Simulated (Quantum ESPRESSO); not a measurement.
# Monolayer P, strain +4 %: surface electronic structure, part 5 of 5

Wanted: the bands by layer, the work function or ionisation potential, and valence spectra of monolayer P, strain +4 %.

Quantum ESPRESSO 7.5; DFT, PBEsol, plane waves, ultrasoft GBRV pseudopotentials, scalar-relativistic.

So far, gap on the k-mesh (eV): step 2 (relaxation) 0.925; step 3 (self-consistent run) 0.924.

## (6) Bands by layer

The bands are solved at chosen points on the fixed potential, and their plane-wave coefficients give each state's share by layer.

Input file bands.in:

```
&control
  calculation = 'bands'
  prefix = 'pes'
  outdir = './tmp'
  pseudo_dir = './pp'
  verbosity = 'high'
/
&system
  ibrav = 0
  nat = 4
  ntyp = 1
  ecutwfc = 40.0
  ecutrho = 200.0
  occupations = 'smearing'
  nbnd = 18
  smearing = 'fd'
  degauss = 0.00147
/
&electrons
  conv_thr = 2.4e-08
  mixing_beta = 0.3
  electron_maxstep = 120
  mixing_mode = 'local-TF'
  diago_full_acc = .true.
/
ATOMIC_SPECIES
P 30.9738 p_pbesol_v1.5.uspp.F.UPF
CELL_PARAMETERS angstrom
 4.554472130 0.000000000 0.000000000
 0.000000000 3.449056200 0.000000000
 0.000000000 0.000000000 17.130767890
ATOMIC_POSITIONS crystal
P 0.410635640 0.000000000 0.560776590
P 0.089364360 0.500000000 0.560776590
P 0.910635640 0.500000000 0.439223410
P 0.589364360 0.000000000 0.439223410
K_POINTS crystal
48
 0.50000000 0.00000000 0.00000000 1
 0.45000000 0.00000000 0.00000000 1
 0.40000000 0.00000000 0.00000000 1
 0.35000000 0.00000000 0.00000000 1
 0.30000000 0.00000000 0.00000000 1
 0.25000000 0.00000000 0.00000000 1
 ! [... 40 more points ...]
 0.50000000 0.07142857 0.00000000 1
 0.50000000 0.03571429 0.00000000 1
```

Launch:

```console
$ OMP_NUM_THREADS=1 mpirun -n 4 pw.x -nk 4 -in bands.in > bands.out
```

The log of the run:

```text
[banner, memory and clock lines left out]
Program PWSCF v.7.5 starts

          URL

     Atomic positions and unit cell read from directory:
     ./tmp/pes.save/

     Message from routine setup:
     using ibrav=0 with symmetry is DISCOURAGED, use correct ibrav instead

     G-vector sticks info

     bravais-lattice index     =            0
     lattice parameter (alat)  =       8.6067  a.u.
     unit-cell volume          =    1815.9829 (a.u.)^3
     number of atoms/cell      =            4
     number of atomic types    =            1
     number of electrons       =        20.00
     number of Kohn-Sham states=           18
     kinetic-energy cutoff     =      40.0000  Ry
     charge density cutoff     =     200.0000  Ry
     Exchange-correlation= SLA  PW   PSX  PSC
                           (   1   4  10   8   0   0   0)

     celldm(1)=   8.606705  celldm(2)=   0.000000  celldm(3)=   0.000000
     celldm(4)=   0.000000  celldm(5)=   0.000000  celldm(6)=   0.000000

     crystal axes: (cart. coord. in units of alat)
               a(1) = (   1.000000   0.000000   0.000000 )
               a(2) = (   0.000000   0.757290   0.000000 )
               a(3) = (   0.000000   0.000000   3.761307 )

     reciprocal axes: (cart. coord. in units 2 pi/alat)
               b(1) = (  1.000000  0.000000  0.000000 )
               b(2) = (  0.000000  1.320498  0.000000 )
               b(3) = (  0.000000  0.000000  0.265865 )

     PseudoPot. # 1 for P  read from file:
     ./pp/p_pbesol_v1.5.uspp.F.UPF
     Pseudo is Ultrasoft + core correction, Zval =  5.0
     Generated by new atomic code, or converted to UPF format
     Using radial grid of  903 points,  6 beta functions with:
                l(1) =   0
                l(2) =   0
                l(3) =   1
                l(4) =   1
                l(5) =   2
                l(6) =   2
     Q(r) pseudized with  8 coefficients,  rinner =    1.300   1.300   1.300
                                                       1.300   1.300

     atomic species   valence    mass     pseudopotential
     P                 5.00    30.97380     P ( 1.00)

      8 Sym. Ops., with inversion, found ( 4 have fractional translation)

                                    s                        frac. trans.

      isym =  1     identity

 cryst.   s( 1) = (     1          0          0      )
                  (     0          1          0      )
                  (     0          0          1      )

 cart.    s( 1) = (  1.0000000  0.0000000  0.0000000 )
                  (  0.0000000  1.0000000  0.0000000 )
                  (  0.0000000  0.0000000  1.0000000 )

      isym =  2     180 deg rotation - cart. axis [0,0,1]

 cryst.   s( 2) = (    -1          0          0      )    f =(  0.5000000 )
                  (     0         -1          0      )       (  0.5000000 )
                  (     0          0          1      )       (  0.0000000 )

 cart.    s( 2) = ( -1.0000000  0.0000000  0.0000000 )    f =(  0.5000000 )
                  (  0.0000000 -1.0000000  0.0000000 )       (  0.3786450 )
                  (  0.0000000  0.0000000  1.0000000 )       (  0.0000000 )

      isym =  3     180 deg rotation - cart. axis [0,1,0]

 cryst.   s( 3) = (    -1          0          0      )
                  (     0          1          0      )
                  (     0          0         -1      )

 cart.    s( 3) = ( -1.0000000  0.0000000  0.0000000 )
                  (  0.0000000  1.0000000  0.0000000 )
                  (  0.0000000  0.0000000 -1.0000000 )

      isym =  4     180 deg rotation - cart. axis [1,0,0]

 cryst.   s( 4) = (     1          0          0      )    f =(  0.5000000 )
                  (     0         -1          0      )       (  0.5000000 )
                  (     0          0         -1      )       (  0.0000000 )

 cart.    s( 4) = (  1.0000000  0.0000000  0.0000000 )    f =(  0.5000000 )
                  (  0.0000000 -1.0000000  0.0000000 )       (  0.3786450 )
                  (  0.0000000  0.0000000 -1.0000000 )       (  0.0000000 )

      isym =  5     inversion

 cryst.   s( 5) = (    -1          0          0      )
                  (     0         -1          0      )
                  (     0          0         -1      )

 cart.    s( 5) = ( -1.0000000  0.0000000  0.0000000 )
                  (  0.0000000 -1.0000000  0.0000000 )
                  (  0.0000000  0.0000000 -1.0000000 )

      isym =  6     inv. 180 deg rotation - cart. axis [0,0,1]

 cryst.   s( 6) = (     1          0          0      )    f =(  0.5000000 )
                  (     0          1          0      )       ( -0.5000000 )
                  (     0          0         -1      )       (  0.0000000 )

 cart.    s( 6) = (  1.0000000  0.0000000  0.0000000 )    f =(  0.5000000 )
                  (  0.0000000  1.0000000  0.0000000 )       ( -0.3786450 )
                  (  0.0000000  0.0000000 -1.0000000 )       (  0.0000000 )

      isym =  7     inv. 180 deg rotation - cart. axis [0,1,0]

 cryst.   s( 7) = (     1          0          0      )
                  (     0         -1          0      )
                  (     0          0          1      )

 cart.    s( 7) = (  1.0000000  0.0000000  0.0000000 )
                  (  0.0000000 -1.0000000  0.0000000 )
                  (  0.0000000  0.0000000  1.0000000 )

[...]
4        P      tau(   4) = (   0.5893644   0.0000000   1.6520541  )

   Crystallographic axes

     site n.     atom                  positions (cryst. coord.)
         1        P      tau(   1) = (  0.4106356  0.0000000  0.5607766  )
         2        P      tau(   2) = (  0.0893644  0.5000000  0.5607766  )
         3        P      tau(   3) = (  0.9106356  0.5000000  0.4392234  )
         4        P      tau(   4) = (  0.5893644  0.0000000  0.4392234  )

     number of k points=    48  Fermi-Dirac smearing, width (Ry)=  0.0015
                       cart. coord. in units 2pi/alat
        k(    1) = (   0.5000000   0.0000000   0.0000000), wk =   0.0416667
        k(    2) = (   0.4500000   0.0000000   0.0000000), wk =   0.0416667
        k(    3) = (   0.4000000   0.0000000   0.0000000), wk =   0.0416667
        k(    4) = (   0.3500000   0.0000000   0.0000000), wk =   0.0416667
        k(    5) = (   0.3000000   0.0000000   0.0000000), wk =   0.0416667
        k(    6) = (   0.2500000   0.0000000   0.0000000), wk =   0.0416667
        k(    7) = (   0.2000000   0.0000000   0.0000000), wk =   0.0416667
        k(    8) = (   0.1500000   0.0000000   0.0000000), wk =   0.0416667
        k(    9) = (   0.1000000   0.0000000   0.0000000), wk =   0.0416667
        k(   10) = (   0.0500000   0.0000000   0.0000000), wk =   0.0416667
[...]
cryst. coord.
[...]
k(   44) = (   0.5000000   0.1785714   0.0000000), wk =   0.0416667
        k(   45) = (   0.5000000   0.1428571   0.0000000), wk =   0.0416667
        k(   46) = (   0.5000000   0.1071429   0.0000000), wk =   0.0416667
        k(   47) = (   0.5000000   0.0714286   0.0000000), wk =   0.0416667
        k(   48) = (   0.5000000   0.0357143   0.0000000), wk =   0.0416667

     Dense  grid:    86839 G-vectors     FFT dimensions: (  40,  30, 150)

     Smooth grid:    62091 G-vectors     FFT dimensions: (  36,  30, 135)

     Dynamical RAM for                 wfc:       2.13 MB

     Dynamical RAM for     wfc (w. buffer):       2.13 MB

     Dynamical RAM for           str. fact:       1.33 MB

     Dynamical RAM for           local pot:       0.00 MB

     Dynamical RAM for          nlocal pot:       8.52 MB

     Dynamical RAM for                qrad:       1.14 MB

     Dynamical RAM for          rho,v,vnew:       8.10 MB

     Dynamical RAM for           G-vectors:       5.44 MB

     Dynamical RAM for          h,s,v(r/c):       0.06 MB

     Dynamical RAM for          <psi|beta>:       0.02 MB

     Dynamical RAM for                 psi:       4.26 MB

     Dynamical RAM for                hpsi:       4.26 MB

     Dynamical RAM for                spsi:       4.26 MB

     Dynamical RAM for      wfcinit/wfcrot:       4.27 MB

     Dynamical RAM for           addusdens:      63.93 MB

     The potential is recalculated from file :
     ./tmp/pes.save/charge-density

     negative rho (up, down):  2.905E-04 0.000E+00
     Starting wfcs are   16 randomized atomic wfcs +    2 random wfcs

     Band Structure Calculation
     Davidson diagonalization with overlap

     Computing kpt #:     1  of    12 on this pool

     Computing kpt #:     2  of    12 on this pool

     Computing kpt #:     3  of    12 on this pool

     Computing kpt #:     4  of    12 on this pool

     Computing kpt #:     5  of    12 on this pool

     Computing kpt #:     6  of    12 on this pool

     Computing kpt #:     7  of    12 on this pool

     Computing kpt #:     8  of    12 on this pool

     Computing kpt #:     9  of    12 on this pool

     Computing kpt #:    10  of    12 on this pool

     Computing kpt #:    11  of    12 on this pool

     Computing kpt #:    12  of    12 on this pool

     ethr =  1.20E-10,  avg # of iterations = 81.2

     End of band structure calculation

          k = 0.5000 0.0000 0.0000 (  7798 PWs)   bands (ev):

   -15.2957 -15.2957  -9.9307  -9.9307  -4.6535  -4.6535  -4.4271  -4.4271
    -2.9998  -2.9998  -0.1547  -0.1547   1.4965   1.4965   2.1456   2.1456
     4.5163   4.5163

          k = 0.4500 0.0000 0.0000 (  7782 PWs)   bands (ev):

   -15.4974 -15.0848 -10.1647  -9.6680  -4.7944  -4.6828  -4.5120  -4.1578
    -3.3835  -2.6381  -0.2393  -0.1250   1.3305   1.7004   1.8727   2.3986
     4.2637   4.7194

          k = 0.4000 0.0000 0.0000 (  7772 PWs)   bands (ev):

   -15.6860 -14.8699 -10.3670  -9.3802  -4.9305  -4.9206  -4.3743  -3.9369
    -3.7137  -2.3278  -0.3568  -0.1497   1.2045   1.5792   1.9392   2.6381
     4.0044   4.4885

          k = 0.3500 0.0000 0.0000 (  7774 PWs)   bands (ev):

   -15.8583 -14.6570 -10.5352  -9.0712  -5.1397  -5.0583  -4.2446  -4.2227
    -3.5230  -2.1159  -0.4541  -0.2159   1.1192   1.2718   2.2088   2.8697
     3.7621   4.1815

          k = 0.3000 0.0000 0.0000 (  7773 PWs)   bands (ev):

   -16.0117 -14.4530 -10.6673  -8.7459  -5.3405  -5.1747  -4.6069  -4.1271
    -3.2122  -2.0629  -0.4588  -0.3069   0.9606   1.0735   2.5042   3.0960
     3.5462   3.8961

          k = 0.2500 0.0000 0.0000 (  7757 PWs)   bands (ev):

[...]
3.3688   3.6368

          k = 0.2000 0.0000 0.0000 (  7783 PWs)   bands (ev):

[...]
3.4084   3.5552

          k = 0.1500 0.0000 0.0000 (  7773 PWs)   bands (ev):

[...]
3.4649   3.8013

          k = 0.1000 0.0000 0.0000 (  7777 PWs)   bands (ev):

[...]
3.7578   4.0063

          k = 0.0500 0.0000 0.0000 (  7769 PWs)   bands (ev):

[...]
k = 0.5000 0.2358 0.0000 (  7778 PWs)   bands (ev):

[...]
4.6405   4.6405

          k = 0.5000 0.1886 0.0000 (  7790 PWs)   bands (ev):

[...]
4.7954   4.7954

          k = 0.5000 0.1415 0.0000 (  7794 PWs)   bands (ev):

[...]
-2.7423  -2.7423   0.3370   0.3370   1.5503   1.5503   2.2420   2.2420
     4.6820   4.6820

          k = 0.5000 0.0943 0.0000 (  7786 PWs)   bands (ev):

   -15.2438 -15.2438  -9.9178  -9.9178  -5.1463  -5.1463  -4.4027  -4.4027
    -2.8093  -2.8093   0.0860   0.0860   1.4904   1.4904   2.1915   2.1915
     4.5916   4.5916

          k = 0.5000 0.0472 0.0000 (  7812 PWs)   bands (ev):

   -15.2827 -15.2827  -9.9271  -9.9271  -4.7983  -4.7983  -4.4202  -4.4202
    -2.9311  -2.9311  -0.0923  -0.0923   1.4901   1.4901   2.1579   2.1579
     4.5355   4.5355

     XML data file, pseudopotentials, collected wavefunctions

                                        0.00s GPU  (    1118 calls)
```

Wall time 63 s (4 MPI ranks of Intel Xeon at 2.70GHz, shared host).

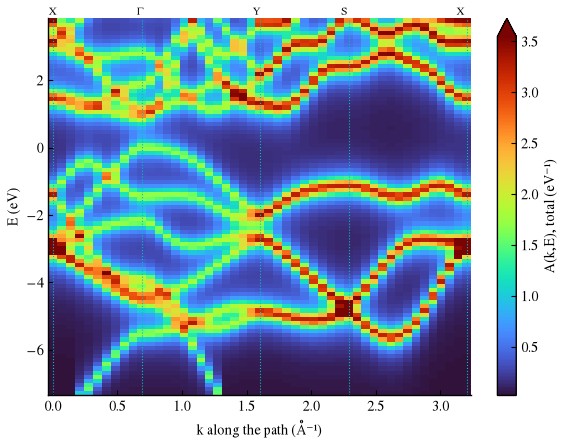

A(k,E), total over k along the path and E. Zero: valence-band maximum.

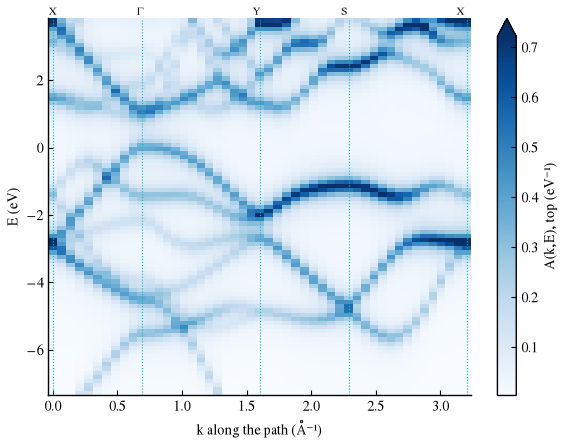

A(k,E), top over k along the path and E. Zero: valence-band maximum.

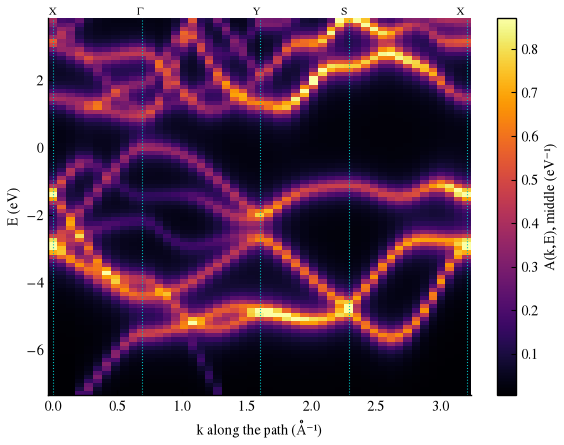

A(k,E), middle over k along the path and E. Zero: valence-band maximum.

Peaks of A(k,E) at the labelled points: for each region the eleven nearest the zero at most, each over 6 % of that point's highest, and the highest may be left out; weight and spread sum the levels within three half widths or 0.3 eV, so near peaks share levels. Peaks of the spectral function, the first 40 of 68 rows:

```
point  weight on  E (eV)  A (1/eV)  weight near the peak  rms spread of levels (eV)
    X      total   -2.92     4.889                     4                      0.113
    X      total   -1.38     3.315                     2                          0
    X      total    1.46     3.288                     2                          0
    X      total    3.12     3.532                     2                          0
    X      total    3.76     3.515                     2                          0
    X        top   -2.82     0.851                 0.597                      0.091
    X        top   -1.38     0.307                  0.18                          0
    X        top    1.46     0.424                 0.257                          0
    X        top    3.12     0.344                 0.163                          0
    X        top    3.76     0.873                 0.528                          0
    X     middle   -2.88     0.955                 0.771                      0.113
    X     middle   -1.38     0.982                 0.602                          0
    X     middle    1.46     0.404                 0.243                          0
    X     middle    3.12     0.564                  0.33                          0
    X     middle    3.76     0.389                 0.211                          0
    Γ      total   -5.54     1.744                     1                          0
    Γ      total   -4.46     2.939                     3                      0.278
    Γ      total   -3.92     2.038                     2                      0.242
    Γ      total   -2.18      1.79                     1                          0
    Γ      total   -1.46     1.794                     1                          0
    Γ      total       0     1.803                     1                          0
    Γ      total    1.02     2.749                     2                        0.1
    Γ      total    1.88     1.889                     1                          0
    Γ      total    2.82     1.775                     1                          0
    Γ        top   -5.54     0.312                 0.184                          0
    Γ        top   -4.52     0.384                 0.265                      0.085
    Γ        top   -2.18     0.164                 0.083                          0
    Γ        top   -1.44     0.306                 0.177                          0
    Γ        top       0     0.396                 0.229                          0
    Γ        top     1.1     0.512                 0.352                       0.09
    Γ        top    1.88     0.189                 0.089                          0
    Γ        top     2.8     0.098                 0.043                          0
    Γ     middle   -5.54     0.494                 0.295                          0
    Γ     middle    -4.4     0.563                 0.557                      0.255
    Γ     middle   -3.92     0.447                 0.508                      0.241
    Γ     middle   -2.18     0.172                 0.092                          0
    Γ     middle   -1.46     0.147                 0.074                          0
    Γ     middle       0       0.4                 0.231                          0
    Γ     middle    0.94     0.465                  0.32                      0.094
    Γ     middle    1.88     0.329                 0.174                          0
```

States with weight above 0.08 nearest the zero at X of the zone, within the window kept, -7.5 to 3.8 eV (levels that the program groups as degenerate share a row):

```
E (eV)  weight, total  weight, top  weight, middle
 -3.04           2.00         0.12            0.36
 -2.81           2.00         0.48            0.41
 -1.38           2.00         0.18            0.60
  1.46           2.00         0.26            0.24
  3.12           2.00         0.16            0.33
  3.76           2.00         0.53            0.21
```

States with weight above 0.08 nearest the zero at Γ of the zone, within the window kept, -7.5 to 3.8 eV (levels that the program groups as degenerate share a row):

```
E (eV)  weight, total  weight, top  weight, middle
 -4.56           1.00         0.16            0.05
 -4.39           1.00         0.10            0.28
 -3.90           1.00         0.05            0.23
 -2.17           1.00         0.08            0.09
 -1.44           1.00         0.18            0.07
  0.00           1.00         0.23            0.23
  0.92           1.00         0.10            0.21
  1.12           1.00         0.25            0.11
  1.89           1.00         0.09            0.17
  2.82           1.00         0.04            0.27
```

States with weight above 0.08 nearest the zero at Y of the zone, within the window kept, -7.5 to 3.8 eV (levels that the program groups as degenerate share a row):

```
E (eV)  weight, total  weight, top  weight, middle
 -4.87           2.00         0.14            0.62
 -2.71           2.00         0.22            0.37
 -1.99           2.00         0.43            0.46
  1.30           2.00         0.25            0.39
  2.17           2.00         0.24            0.28
  3.70           2.00         0.48            0.19
```

States with weight above 0.08 nearest the zero at S of the zone, within the window kept, -7.5 to 3.8 eV (levels that the program groups as degenerate share a row):

```
E (eV)  weight, total  weight, top  weight, middle
 -4.88           2.00         0.22            0.42
 -4.66           2.00         0.23            0.37
 -1.14           2.00         0.48            0.29
  2.40           2.00         0.45            0.47
```

## (7) Results

```json
{"ionisation potential": "5.05 eV", "electron affinity (Kohn–Sham)": "4.13 eV"}
```

**Reading.** The valence top of monolayer P, strain +4 % lies 5.05 eV below the vacuum and the lowest empty level 4.13 eV. The gap on the path is direct at Γ. At 21.2 eV the valence spectrum has its highest listed peaks within 10.8 eV at 1.4 eV (P 3p), 3.2 eV (P 3p), 3.8 eV (P 3p), 4.9 eV (P 3p) and 5.5 eV (P 3p). At 1486.7 eV the valence spectrum has its highest listed peaks within 14.8 eV at 1.4 eV (P 3p), 3.2 eV (P 3p), 9.3 eV (P 3s), 12.2 eV (P 3s) and 12.9 eV (P 3s). The shell named is the one with most of the intensity, cross sections included, not always the one with most states there. In the main run, from 1486.7 eV towards hard X-rays the P 3s share grows by 22 points, as its cross section falls more slowly with photon energy than those of the shells it gains on. The strain counts from the parent's lattice, not from this functional's own. The affinity uses the Kohn–Sham gap, which is too small, so the true affinity is lower and the true ionisation potential usually higher.

[Logs are printed without paths, hosts, clocks, repeated set-up lines and the standing remarks that a program may print on its own settings, such as how far it seeks lower states.]

[Hosts, paths, dates, database ids (printed as entryN), source tags and the programs' standing remarks are cut or masked in the printed files.]

[Maps of the electrostatic potential energy from the unnamed code leave out the sawtooth potential of an applied field or a dipole correction, so their vacuum need not be flat; work functions include it.]
